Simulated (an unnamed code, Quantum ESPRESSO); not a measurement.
# MgS (Niningerite): converging a phonon run

Which settings are enough for the phonons of MgS (Niningerite)?

Method: DFT PBE, scalar-relativistic, plane waves, PseudoDojo norm-conserving pseudopotentials, in Quantum ESPRESSO 7.5.

## Step 1: Starting point

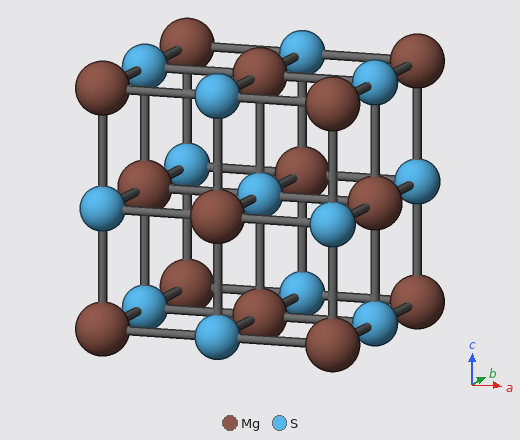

The starting structure, seen slightly off an axis (magnesium brown, sulfur blue). This picture shows the conventional cell, with its axes. Some periodic images of atoms are drawn too.

## Step 2: A first look

Before anything dear is run, a loose run with smearing shows whether this is a metal and how far the cell is from rest.

File probe.in:

```
&CONTROL
  calculation = 'scf'
  prefix      = 'x'
  outdir      = './tmp'
  pseudo_dir  = './pseudo'
  tprnfor     = .true.
  tstress     = .true.
  verbosity   = 'high'
/
&SYSTEM
  ibrav       = 2
  celldm(1)   = 9.83281194
  nat         = 2
  ntyp        = 2
  ecutwfc     = 84.0
  occupations = 'smearing'
  smearing    = 'gaussian'
  degauss     = 0.01
/
&ELECTRONS
  conv_thr         = 1.0d-07
  mixing_beta      = 0.7
  electron_maxstep = 100
/
ATOMIC_SPECIES
 Mg     24.3050  Mg.upf
 S      32.0600  S.upf
ATOMIC_POSITIONS crystal
 Mg     0.000000000   0.000000000   0.000000000
 S      0.500000000   0.500000000   0.500000000
K_POINTS automatic
 6 6 6 0 0 0
```

On the command line:

```
OMP_NUM_THREADS=1 mpirun -n 2 pw.x -nk 2 -in probe.in > probe.out
```

The log of the run:

```text
[banners, grids, parts of the stress and lines that vanish by symmetry left out]
Program PWSCF v.7.5
     bravais-lattice index     =            2
     lattice parameter (alat)  =       9.8328  a.u.
[...]
kinetic-energy cutoff     =      84.0000  Ry
     charge density cutoff     =     336.0000  Ry
     scf convergence threshold =      1.0E-07
[...]
Exchange-correlation= PBE
                           (   1   4   3   4   0   0   0)
[...]
48 Sym. Ops., with inversion, found
[...]
(     0          1          0      )
                  (     0          0          1      )
[...]
(  0.0000000  1.0000000  0.0000000 )
                  (  0.0000000  0.0000000  1.0000000 )
[...]
(     1          0         -1      )
                  (     0          0         -1      )
[...]
(  0.0000000 -1.0000000  0.0000000 )
[...]
(     0          1         -1      )
                  (     0          1          0      )
[...]
( -1.0000000  0.0000000  0.0000000 )
                  (  0.0000000  1.0000000  0.0000000 )
[...]
number of k points=    16  Gaussian smearing, width (Ry)=  0.0100
[...]
End of self-consistent calculation
[...]
the Fermi energy is     8.3369 ev
!    total energy              =    -141.01039496 Ry
[...]
convergence has been achieved in   6 iterations
[...]
atom    1 type  1   force =     0.00000000    0.00000000    0.00000000
     atom    2 type  2   force =     0.00000000    0.00000000    0.00000000
[...]
Total force =     0.000000     Total SCF correction =     0.000000
[...]
total   stress  (Ry/bohr**3)                   (kbar)     P=       12.48
[...]
XML data file, charge density, pseudopotentials, collected wavefunctions

   JOB DONE.
```

Run time: 9.4 s. Hardware: 2 MPI ranks of Arm Neoverse N1, shared host.

Read from the output:

```
volume per atom   : 17.61 Å³
pressure          : 1.248 GPa
gap on the k-mesh : 2.783 eV
```

A gap of 2.8 eV opens on this mesh, so the crystal is taken as an insulator; the start stands at 1.2 GPa.

## Step 3: Relaxing the cell and atoms

The harmonic expansion starts where the forces on the atoms vanish, and stress shifts the frequencies, so cell and atoms are relaxed with tight thresholds.

File relax.in:

```
&CONTROL
  calculation   = 'vc-relax'
  prefix        = 'x'
  outdir        = './tmp'
  pseudo_dir    = './pseudo'
  tprnfor       = .true.
  tstress       = .true.
  forc_conv_thr = 2.0d-05
  etot_conv_thr = 1.0d-07
  nstep         = 40
/
&SYSTEM
  ibrav       = 2
  celldm(1)   = 9.83281194
  nat         = 2
  ntyp        = 2
  ecutwfc     = 84.0
  occupations = 'fixed'
  nbnd        = 10
/
&ELECTRONS
  conv_thr         = 1.0d-11
  mixing_beta      = 0.7
  electron_maxstep = 100
/
&IONS
/
&CELL
  press_conv_thr = 0.2
/
ATOMIC_SPECIES
 Mg     24.3050  Mg.upf
 S      32.0600  S.upf
ATOMIC_POSITIONS crystal
 Mg     0.000000000   0.000000000   0.000000000
 S      0.500000000   0.500000000   0.500000000
K_POINTS automatic
 6 6 6 0 0 0
```

On the command line:

```
OMP_NUM_THREADS=1 mpirun -n 2 pw.x -nk 2 -in relax.in > relax.out
```

The log of the run:

```text
[banners, grids, parts of the stress and lines that vanish by symmetry left out]
[banner, memory and clock lines left out]
Program PWSCF v.7.5

[...]
kinetic-energy cutoff     =      84.0000  Ry
     charge density cutoff     =     336.0000  Ry
     scf convergence threshold =      1.0E-11
[...]
energy convergence thresh.=      1.0E-07
     force convergence thresh. =      2.0E-05
     press convergence thresh. =      2.0E-01
     Exchange-correlation= PBE
                           (   1   4   3   4   0   0   0)
[...]
48 Sym. Ops., with inversion, found
[...]
number of k points=    16
[...]
End of self-consistent calculation
[...]
highest occupied, lowest unoccupied level (ev):     6.3684    9.1519
!    total energy              =    -141.01039497 Ry
[...]
convergence has been achieved in  10 iterations
[...]
atom    1 type  1   force =    -0.00000000   -0.00000000    0.00000000
     atom    2 type  2   force =    -0.00000000   -0.00000000    0.00000000
     Total force =     0.000000     Total SCF correction =     0.000000
[...]
total   stress  (Ry/bohr**3)                   (kbar)     P=       12.43
[...]
number of bfgs steps    =   0
[...]
CELL_PARAMETERS (alat=  9.83281194)
[...]
ATOMIC_POSITIONS (crystal)
Mg               0.0000000000       -0.0000000000       -0.0000000000
S                0.5000000000        0.5000000000        0.5000000000
[...]
New effective cutoffs (rho, wfc):  333.41   83.62
[...]
End of self-consistent calculation
[...]
highest occupied, lowest unoccupied level (ev):     6.2956    9.0656
!    total energy              =    -141.01049696 Ry
[...]
convergence has been achieved in   5 iterations
[...]
atom    1 type  1   force =    -0.00000000    0.00000000   -0.00000000
     atom    2 type  2   force =     0.00000000    0.00000000    0.00000000
     Total force =     0.000000     Total SCF correction =     0.000000
[...]
total   stress  (Ry/bohr**3)                   (kbar)     P=        7.46
[...]
number of bfgs steps    =   1
[...]
CELL_PARAMETERS (alat=  9.83281194)
[...]
ATOMIC_POSITIONS (crystal)
Mg              -0.0000000000       -0.0000000000        0.0000000000
S                0.5000000000        0.5000000000        0.5000000000
[...]
New effective cutoffs (rho, wfc):  331.87   83.24
[...]
End of self-consistent calculation
[...]
highest occupied, lowest unoccupied level (ev):     6.2164    8.9713
!    total energy              =    -141.01055126 Ry
[...]
convergence has been achieved in   7 iterations
[...]
atom    1 type  1   force =     0.00000000   -0.00000000   -0.00000000
     atom    2 type  2   force =    -0.00000000    0.00000000    0.00000000
     Total force =     0.000000     Total SCF correction =     0.000000
[...]
total   stress  (Ry/bohr**3)                   (kbar)     P=        2.14
[...]
number of bfgs steps    =   2
[...]
CELL_PARAMETERS (alat=  9.83281194)
[...]
ATOMIC_POSITIONS (crystal)
[...]
New effective cutoffs (rho, wfc):  331.25   83.08
[...]
End of self-consistent calculation
[...]
highest occupied, lowest unoccupied level (ev):     6.1845    8.9333
!    total energy              =    -141.01055626 Ry
[...]
convergence has been achieved in   6 iterations
[...]
atom    1 type  1   force =     0.00000000    0.00000000   -0.00000000
     atom    2 type  2   force =     0.00000000    0.00000000    0.00000000
     Total force =     0.000000     Total SCF correction =     0.000000
[...]
total   stress  (Ry/bohr**3)                   (kbar)     P=        0.03
[...]
number of bfgs steps    =   3
[...]
small trust_radius: resetting bfgs history
[...]
CELL_PARAMETERS (alat=  9.83281194)
[...]
ATOMIC_POSITIONS (crystal)
[...]
New effective cutoffs (rho, wfc):  331.25   83.08
[...]
End of self-consistent calculation
[...]
highest occupied, lowest unoccupied level (ev):     6.1843    8.9331
!    total energy              =    -141.01055626 Ry
[...]
convergence has been achieved in   3 iterations
[...]
atom    1 type  1   force =    -0.00000000   -0.00000000   -0.00000000
     atom    2 type  2   force =    -0.00000000   -0.00000000    0.00000000
     Total force =     0.000000     Total SCF correction =     0.000000
[...]
total   stress  (Ry/bohr**3)                   (kbar)     P=        0.02
[...]
bfgs converged in   5 scf cycles and   4 bfgs steps
[...]
End of BFGS Geometry Optimization
     Final enthalpy           =    -141.0105562628 Ry
     File ./tmp/x.bfgs deleted, as requested
[...]
CELL_PARAMETERS (alat=  9.83281194)
[...]
ATOMIC_POSITIONS (crystal)
Mg              -0.0000000000       -0.0000000000        0.0000000000
S                0.5000000000        0.5000000000        0.5000000000
[...]
Final scf calculation at the relaxed structure.
[...]
kinetic-energy cutoff     =      84.0000  Ry
     charge density cutoff     =     336.0000  Ry
     scf convergence threshold =      1.0E-13
[...]
press convergence thresh. =      2.0E-01
     Exchange-correlation= PBE
                           (   1   4   3   4   0   0   0)
[...]
48 Sym. Ops., with inversion, found
[...]
number of k points=    16
[...]
End of self-consistent calculation
[...]
highest occupied, lowest unoccupied level (ev):     6.1843    8.9331
!    total energy              =    -141.01056239 Ry
[...]
convergence has been achieved in  12 iterations
[...]
atom    1 type  1   force =    -0.00000000   -0.00000000    0.00000000
     atom    2 type  2   force =     0.00000000    0.00000000   -0.00000000
     Total force =     0.000000     Total SCF correction =     0.000000
[...]
total   stress  (Ry/bohr**3)                   (kbar)     P=        0.12
[...]
XML data file, charge density, pseudopotentials, collected wavefunctions
```

Wall time 50 s (2 MPI ranks); 100 s of CPU time.

The steps of the relaxation:

```tsv
step	energy less that of the first step (eV)	largest force (eV/Å)	pressure (GPa)	volume (Å³)
1	0.0000	0.0000	1.24	35.22
2	-0.0014	0.0000	0.75	35.44
3	-0.0021	0.0000	0.21	35.69
4	-0.0022	0.0000	0.00	35.79
5	-0.0022	0.0000	0.00	35.79
6	-0.0023	0.0000	0.01	35.79
```

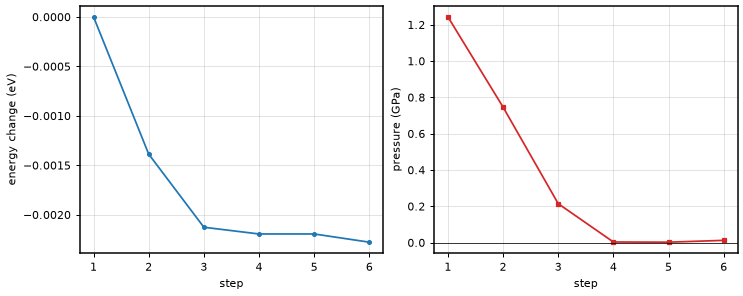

Energy and pressure along the relaxation.

```tsv
conventional cell, symmetrised	before	after	change
a (Å)	5.203	5.231	+0.5 %
b (Å)	5.203	5.231	+0.5 %
c (Å)	5.203	5.231	+0.5 %
volume (Å³/atom)	17.61	17.90	+1.6 %
```

Final coordinates:

```xyz
2
Lattice="-2.6157 0.0000 2.6157 0.0000 2.6157 2.6157 -2.6157 2.6157 0.0000" Properties=species:S:1:pos:R:3 pbc="T T T"
Mg    0.0000    0.0000    0.0000
S    -2.6157    2.6157    2.6157
```

The last row of the table of steps is pw.x's closing run on a basis chosen anew for the final cell, so its energy can jump.

Numbers from this step:

| Property | Result |
| --- | --- |
| volume per atom | 17.90 Å³ |
| pressure | 0.01200 GPa |
| gap on the k-mesh | 2.749 eV |

The volume changes by +1.6 % from the cell with which this run began.

## Step 4: Ground state

The response is built on this ground state, so it is converged far tighter than an energy would need. With a gap, occupations are fixed, which also allows the response to an electric field.

File scf.in:

```
&CONTROL
  calculation = 'scf'
  prefix      = 'x'
  outdir      = './tmp'
  pseudo_dir  = './pseudo'
  tprnfor     = .true.
  tstress     = .true.
/
&SYSTEM
  ibrav       = 2
  celldm(1)   = 9.88576446
  nat         = 2
  ntyp        = 2
  ecutwfc     = 84.0
  occupations = 'fixed'
  nbnd        = 10
/
&ELECTRONS
  conv_thr         = 1.0d-12
  mixing_beta      = 0.7
  electron_maxstep = 100
/
ATOMIC_SPECIES
 Mg     24.3050  Mg.upf
 S      32.0600  S.upf
ATOMIC_POSITIONS crystal
 Mg     0.000000000   0.000000000   0.000000000
 S      0.500000000   0.500000000   0.500000000
K_POINTS automatic
 8 8 8 0 0 0
```

On the command line:

```
OMP_NUM_THREADS=1 mpirun -n 2 pw.x -nk 2 -in scf.in > scf.out
```

The log of the run:

```text
[banners, grids, parts of the stress and lines that vanish by symmetry left out]
[banner, memory and clock lines left out]
Program PWSCF v.7.5

[...]
kinetic-energy cutoff     =      84.0000  Ry
     charge density cutoff     =     336.0000  Ry
     scf convergence threshold =      1.0E-12
[...]
Exchange-correlation= PBE
                           (   1   4   3   4   0   0   0)
[...]
48 Sym. Ops., with inversion, found
[...]
number of k points=    29
[...]
End of self-consistent calculation
[...]
highest occupied, lowest unoccupied level (ev):     6.1820    8.9328
!    total energy              =    -141.01075015 Ry
[...]
convergence has been achieved in  10 iterations
[...]
atom    1 type  1   force =    -0.00000000    0.00000000    0.00000000
     atom    2 type  2   force =     0.00000000    0.00000000    0.00000000
     Total force =     0.000000     Total SCF correction =     0.000000
[...]
total   stress  (Ry/bohr**3)                   (kbar)     P=       -0.10
[...]
XML data file, charge density, pseudopotentials, collected wavefunctions
```

It took 21 s on 2 MPI ranks.

This step gave:

| Property | Result |
| --- | --- |
| pressure | -0.01 GPa |
| gap on the k-mesh | 2.751 eV |

The cell stands at -0.01 GPa, close enough for phonons.

(Continued in part 2 of 5.)

[Host names and launcher messages were left out of these logs when they were recorded.]

[Logs are printed without paths, hosts, clocks, repeated set-up lines and the standing remarks that a program may print on its own settings, such as how far it seeks lower states.]

[Hosts, paths, dates, database ids (printed as entryN), source tags and the programs' standing remarks are cut or masked in the printed files.]
